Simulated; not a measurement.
# Direct or indirect: ZrSe2 sheet (P-3m1)

```
CELL_PARAMETERS angstrom
3.80095 0.00000 0.00000
-1.90048 3.29172 0.00000
0.00000 0.00000 18.16000
ATOMIC_POSITIONS crystal
Zr 0.33333 0.66667 0.50000
Se 0.00000 0.00000 0.58706
Se 0.66667 0.33333 0.41294
```

Method: PBE, independent particles, without spin-orbit coupling, line width 0.1 eV (Gaussian). The band structure gives a fundamental gap of 0.51 eV. The spectrum of vertical transitions near the edge:

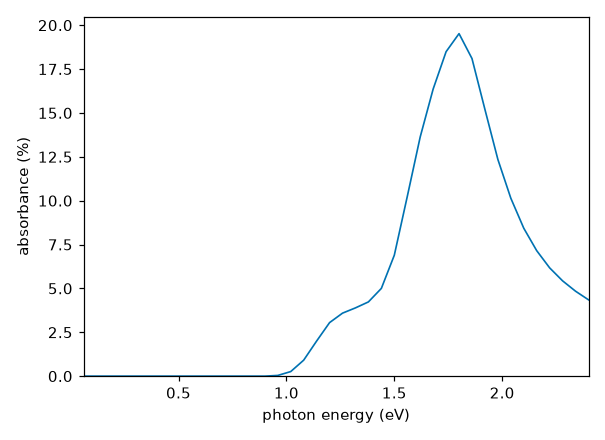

Is the gap direct or indirect, and about where do vertical transitions set in?

Indirect, by the band path, whose least direct gap is 1.13 eV. The curves fit this: they stay near zero above 0.51 eV and rise only from about 1.1 eV, though a forbidden direct transition would look alike. Lines are broadened by 0.1 eV, which spreads the edge, and phonons, which would give weak absorption from the fundamental gap up, are left out.

Cells made by substitution are models, which may or may not match a known phase.

Measured cost of the runs behind these results (PBE, ZrSe2, 3 atoms, k-mesh 8×8×1, cutoff 420 eV), all on 4 threads of AMD EPYC 9R45 (Zen 5), shared host:

| run | dense mesh | wall time |
| --- | --- | --- |
| cell relaxation | – | 5.4 s |
| SCF and bands | – | 2.2 s |
| SCF and optical response | 15×15×1 | 14 s |

[Logs are printed without paths, hosts, clocks, repeated set-up lines and the standing remarks that a program may print on its own settings, such as how far it seeks lower states.]
